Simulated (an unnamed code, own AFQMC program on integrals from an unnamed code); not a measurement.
# CH3O (doublet): AFQMC on the coupled-cluster ladder as a free ligand, def2-TZVP, part 2 of 2

unnamed code, Gaussian basis, and an in-house AFQMC program on its integrals; all values are calculated; def2-TZVP, frozen cores. The steps go on from the part before.

### 9 CCSDT(Q) on UHF

File in.yaml:

```yaml
crystal:
  periodic: [false, false, false]
  atoms:
    - {symbol: C, position_ang: [0.218608, 0.988569, -0.090409]}
    - {symbol: O, position_ang: [0.901543, -0.168429, 0.023432]}
    - {symbol: H, position_ang: [-0.454280, 1.038058, -0.972546]}
    - {symbol: H, position_ang: [-0.319082, 1.294502, 0.831848]}
    - {symbol: H, position_ang: [0.991211, 1.776800, -0.259325]}
basis:
  gaussian: {orbitals: def2-TZVP}
magnetization: {spin_polarized: true, initial_magnetization: 1}
correlation: {method: ccsdt_q, electrons: outside_noble_gas}
```

On the command line:

```sh
$ dft run in.yaml --threads 1 --pin off --events-out ev --progress --plain --max-ram 24576MiB --backend cuda --devices 0, --max-vram 18GiB
```

Output, shortened:

```text
Functional definition: HF
  name "HF"
  cite "Fock, Z. Phys. 61, 126 (1930) doi:10.1007/BF01340294"
  parent pbe
[...]
1099 factors; integrals over basis functions are off by at most 2.1e-7 eV
[...]
mean field -3114.84562056 eV, -114.4684652374 hartree, gradient 3.2e-6 eV, S^2 0.760241; 4 other end points of the search recorded, 0 dependent functions left out
determinant -3114.84562056 eV, -114.4684652374 hartree, with singles and doubles -3125.47956831 eV, -114.8592556094 hartree
determinant -3114.69758433 eV, -114.4630250063 hartree, with singles and doubles -3125.30575656 eV, -114.8528681454 hartree
determinant -3114.84562056 eV, -114.4684652374 hartree, with singles and doubles -3125.43374435 eV, -114.8575716098 hartree
determinant -3114.69758433 eV, -114.4630250063 hartree, with singles and doubles -3125.25876149 eV, -114.8511411084 hartree
2 core orbitals not correlated: weight in the atoms' cores, before any rotation towards them, 1.000 or more for the frozen orbitals, at most 0.000 for the correlated occupied ones
reference -3114.84562056 eV, -114.4684652374 hartree; 7, 6 occupied and 71, 72 virtual orbitals, 1099 factors
second order -9.78238236 eV of doubles, -0.00000000 eV of singles
cycle   1  -10.25811862 eV  change   -4.8e-1 eV  update   7.8e-2
[...]
cycle   6  -10.94279635 eV  change   -3.5e-7 eV  update   1.3e-6
perturbative correction -0.01286161 eV, -0.0004726555 hartree
Total energy: -3125.80127852 eV, -114.8710782414 hartree
```

Run time: 77 s. Hardware: 1 × NVIDIA H100 80GB HBM3 with 1 thread of AMD EPYC 7R13 (Zen 3), shared host; peak host memory 1.3 GiB.

From the report: ⟨S²⟩ of the determinant 0.760 (pure doublet: 0.75); correlation -10.9557 eV; T1 0.020; largest double amplitude 0.03.

### 10 Phaseless AFQMC, CISD trial on UHF

It reads the integrals that the CCSD(T) run on this determinant wrote.

On the command line:

```sh
$ afqmc ham --method phaseless --trial cisd --walkers 2100 --populations 20 --least-time 60 --time-step 0.005 --steps-per-block 50 --equilibration-blocks 28 --max-blocks 4000 --target-error 0.00013 --factor-cut 1e-05 --start spin_pure --seed 9711 --release-times 0.24,0.5,1,1.5 --release-step 0.02 --release-every 3 --taylor-order 6
```

Output:

```text
orbitals 78  electrons 7 6  factors 552 of 552
reference energy -114.46846505 Eh
CCSD correlation -0.38910654 Eh in 13 cycles, weight of the determinant in the CISD state 0.8863
energy of the start -114.857178 Eh
 block  time / (1/Eh)  mean weight  energy / Eh
     1     0.250  0.9996  -114.854862
     2     0.500  1.0004  -114.861347
     3     0.750  0.9997  -114.864399
     4     1.000  0.9997  -114.867024
     5     1.250  0.9994  -114.868521
     6     1.500  1.0003  -114.868553
     7     1.750  1.0006  -114.870017
     8     2.000  0.9996  -114.869648
     9     2.250  0.9994  -114.870012
    10     2.500  1.0004  -114.870269
    13     3.250  1.0002  -114.871021
    17     4.250  0.9998  -114.873746
    21     5.250  1.0003  -114.873014
    25     6.250  0.9998  -114.871285
    29     7.250  0.9998  -114.872220
    33     8.250  0.9991  -114.870595
    37     9.250  0.9997  -114.869296
    41    10.250  0.9998  -114.870745
    45    11.250  1.0001  -114.870531
    49    12.250  1.0004  -114.870844
    53    13.250  0.9989  -114.871576
    57    14.250  0.9997  -114.871237
    61    15.250  0.9998  -114.869071
    65    16.250  0.9996  -114.870300
    69    17.250  0.9997  -114.869925
    73    18.250  0.9999  -114.870511
    77    19.250  0.9998  -114.870837
    81    20.250  0.9995  -114.868742
    85    21.250  1.0003  -114.871117
    89    22.250  0.9992  -114.870273
    93    23.250  0.9997  -114.870231
    97    24.250  0.9998  -114.871011
   101    25.250  1.0011  -114.870641
   105    26.250  1.0000  -114.869654
   109    27.250  0.9996  -114.868458
   113    28.250  1.0010  -114.871212
   117    29.250  1.0007  -114.869207
   121    30.250  0.9992  -114.871356
   125    31.250  0.9998  -114.871513
   129    32.250  1.0008  -114.871713
   133    33.250  1.0000  -114.869807
   137    34.250  0.9999  -114.871098
   141    35.250  1.0001  -114.870244
   145    36.250  1.0000  -114.869889
   149    37.250  1.0001  -114.869986
   153    38.250  1.0000  -114.872198
   157    39.250  1.0005  -114.870776
   161    40.250  0.9998  -114.872634
   165    41.250  0.9996  -114.871319
   169    42.250  0.9997  -114.870259
   173    43.250  0.9999  -114.871820
   177    44.250  0.9988  -114.869970
   181    45.250  1.0002  -114.868708
error from the spread of 20 populations
released: time / (1/Eh)  energy / Eh  error  mean overlap
  0.24  -114.871327  0.000490  0.9969
  0.50  -114.870872  0.000139  0.9956
  1.00  -114.871182  0.000123  0.9874
  1.50  -114.871225  0.000133  0.9802
energy -114.870554 +/- 0.000147 Eh
```

Energy -3125.7870 ± 0.0040 eV. Caveats: constraint bias not in the error.

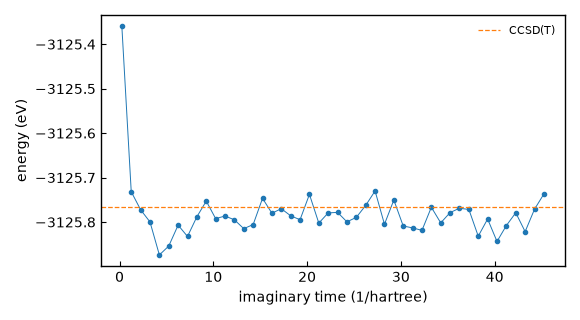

Block energies along the walk.

### 11 Phaseless AFQMC, single-determinant trial on UHF

It reads the integrals that the CCSD(T) run on this determinant wrote.

On the command line:

```sh
$ afqmc ham --method phaseless --trial hf --walkers 2100 --populations 20 --least-time 40 --time-step 0.005 --steps-per-block 20 --equilibration-blocks 112 --max-blocks 4000 --target-error 0.00063 --factor-cut 1e-05 --start spin_pure --seed 1921 --taylor-order 6
```

Output:

```text
orbitals 78  electrons 7 6  factors 552 of 552
reference energy -114.46846505 Eh
CCSD correlation -0.38910654 Eh in 13 cycles, weight of the determinant in the CISD state 0.8863
energy of the start -114.468767 Eh
 block  time / (1/Eh)  mean weight  energy / Eh
     1     0.100  1.0026  -114.605990
     2     0.200  1.0027  -114.683730
     3     0.300  1.0040  -114.732401
     4     0.400  1.0031  -114.767797
     5     0.500  1.0018  -114.791982
     6     0.600  1.0023  -114.808147
     7     0.700  1.0018  -114.826051
     8     0.800  1.0011  -114.830585
     9     0.900  1.0006  -114.842126
    10     1.000  0.9999  -114.849334
    13     1.300  0.9997  -114.861581
    25     2.500  1.0002  -114.865091
    37     3.700  0.9997  -114.875153
    49     4.900  0.9999  -114.864298
    61     6.100  1.0003  -114.865205
    73     7.300  0.9992  -114.866710
    85     8.500  0.9998  -114.870800
    97     9.700  0.9997  -114.862596
   109    10.900  1.0003  -114.876462
   121    12.100  1.0003  -114.872509
   133    13.300  0.9997  -114.870863
   145    14.500  1.0011  -114.868556
   157    15.700  0.9996  -114.869533
   169    16.900  1.0004  -114.870392
   181    18.100  0.9998  -114.873000
   193    19.300  0.9996  -114.875283
   205    20.500  0.9996  -114.862753
   217    21.700  1.0004  -114.876604
   229    22.900  1.0000  -114.880796
   241    24.100  0.9992  -114.865082
   253    25.300  1.0000  -114.864355
   265    26.500  1.0006  -114.878821
   277    27.700  1.0007  -114.870618
   289    28.900  1.0005  -114.871194
   301    30.100  1.0015  -114.884881
   313    31.300  1.0008  -114.870688
   325    32.500  0.9994  -114.870899
   337    33.700  1.0003  -114.864390
   349    34.900  0.9995  -114.865304
   361    36.100  1.0005  -114.874959
   373    37.300  0.9989  -114.870990
   385    38.500  0.9991  -114.870465
   397    39.700  1.0006  -114.881250
   409    40.900  0.9999  -114.861362
   421    42.100  0.9997  -114.872599
   433    43.300  0.9998  -114.864067
   445    44.500  1.0002  -114.867000
   457    45.700  1.0002  -114.871579
   469    46.900  0.9997  -114.863404
   481    48.100  1.0004  -114.868175
   493    49.300  1.0000  -114.874716
   505    50.500  1.0005  -114.884335
error from the spread of 20 populations
energy -114.870782 +/- 0.000630 Eh
```

Hardware: 1 × NVIDIA H100 80GB HBM3 with 2 threads of AMD EPYC 7R13 (Zen 3), shared host.

Energy -3125.7932 ± 0.0171 eV. Caveats: constraint bias not in the error.

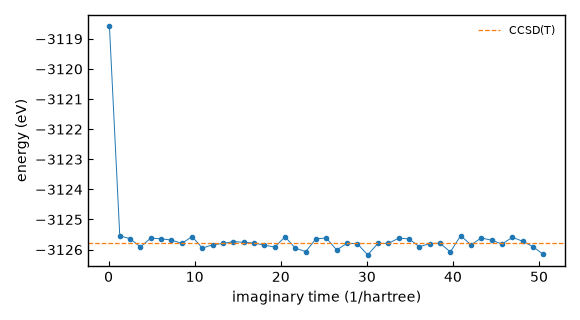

Block energies along the walk.

### 12 Free-projection AFQMC, CISD trial on UHF

It reads the integrals that the CCSD(T) run on this determinant wrote.

On the command line:

```sh
$ afqmc ham --method free --trial cisd --walkers 2100 --time-step 0.03 --max-blocks 4000 --target-error 0.00025 --factor-cut 1e-05 --seed 7619 --times 0,0.21,0.42,0.81,1.2,1.8,2.4,3 --taylor-order 8
```

Output:

```text
orbitals 78  electrons 7 6  factors 552 of 552
reference energy -114.46846505 Eh
CCSD correlation -0.38910654 Eh in 13 cycles, weight of the determinant in the CISD state 0.8863
repeat  energy at the last time / Eh  error
    10  -114.871950  0.000611
    20  -114.871182  0.000531
    30  -114.871490  0.000431
    40  -114.871276  0.000344
time / (1/Eh)  energy / Eh  error  mean overlap
  0.00  -114.857603  0.000063  1.1283
  0.21  -114.866231  0.000074  1.1275
  0.42  -114.868853  0.000075  1.1256
  0.81  -114.870213  0.000104  1.1272
  1.20  -114.870800  0.000123  1.1249
  1.80  -114.871020  0.000168  1.1221
  2.40  -114.871089  0.000228  1.1162
  3.00  -114.871185  0.000328  1.1153
energy -114.871185 +/- 0.000328 Eh
```

Energy -3125.8042 ± 0.0089 eV. Caveats: remainder of the start not in the error.

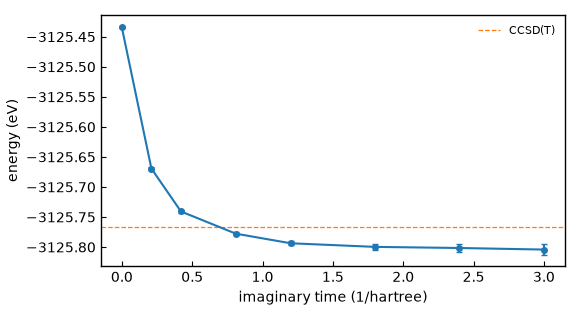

Energy against projection time, with error bars.

### 13 All levels side by side

On the UHF determinant, counted from CCSDT(Q) (a yardstick, not exact):

```csv
level,energy (eV),from CCSDT(Q) (kcal/mol),statistical error (kcal/mol)
HF,-3114.8456,+252.64,
MP2,-3124.6280,+27.06,
CCSD,-3125.4337,+8.48,
CCSD(T),-3125.7671,+0.79,
CCSDT(Q),-3125.8013,0.00,
"Phaseless AFQMC, CISD trial, step 0.005, 2100 walkers",-3125.7870,+0.33,0.09
"Phaseless AFQMC, single-determinant trial, step 0.005, 2100 walkers",-3125.7932,+0.19,0.40
"Free-projection AFQMC, CISD trial, step 0.03, 2100 walkers",-3125.8042,-0.07,0.21
```

The functionals' totals stand on their own zeros and serve differences with other points: PBE -3128.265 eV; r2SCAN -3130.291 eV; PBE0 -3128.437 eV; B3LYP -3132.127 eV; wB97M-V -3130.555 eV; B2PLYP -3129.453 eV.

### 14 What came out

This closing draws on all 2 parts.

| quantity | value |
| --- | --- |
| CCSD(T) on UHF from CCSDT(Q) | +0.79 kcal/mol |
| Phaseless AFQMC, CISD trial on UHF from CCSDT(Q) | +0.33 ± 0.09 kcal/mol |
| Phaseless AFQMC, single-determinant trial on UHF from CCSDT(Q) | +0.19 ± 0.40 kcal/mol |
| Free-projection AFQMC, CISD trial on UHF from CCSDT(Q) | -0.07 ± 0.21 kcal/mol |

**Reading.** On UHF the phaseless walk with the CISD trial lies +0.33 kcal/mol from CCSDT(Q), 4 times its error bar. Free projection has no constraint; at the last time it gives -0.07 ± 0.21 kcal/mol, and from a start that isn't spin pure other spins can mix in. Error bars are statistical and leave out the constraint, the time step and what remains of the start.
